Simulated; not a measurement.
# Ti seen along its three axes

Titanium (Ti), hexagonal, space group P6/mmm (No. 191), a = 4.514 Å and c = 2.799 Å. Cell and atoms were relaxed with PBEsol.

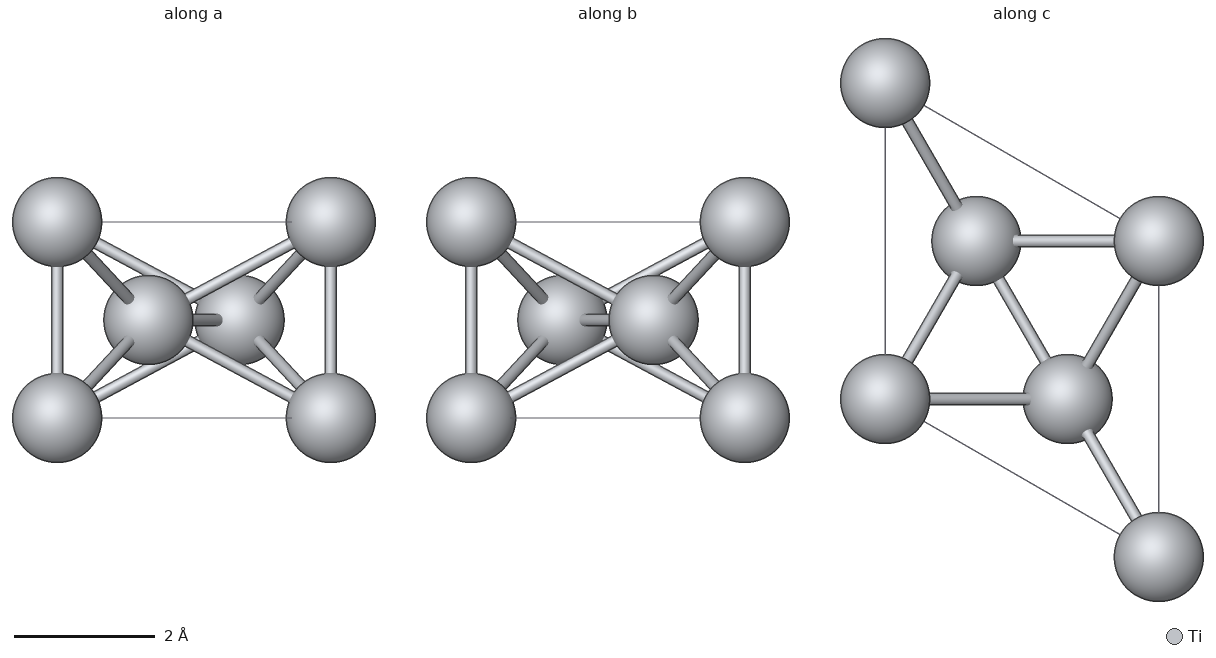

Down c the outline of the cell is a rhombus with angles of 60° and 120°, 4.51 Å on a side. The other two views show the cell's height c = 2.80 Å.

Atoms that lie behind one another merge in such a view: the 10 balls drawn show at 6 places down a, 6 places down b and 6 places down c.

This is not the usual form of Ti, which has the space group P6₃/mmc.

Measured cost: 9.8 s on 8 threads of Arm Neoverse N1, shared host (cell relaxation, PBEsol, Ti, 3 atoms, k-mesh 12×12×18, cutoff 420 eV).
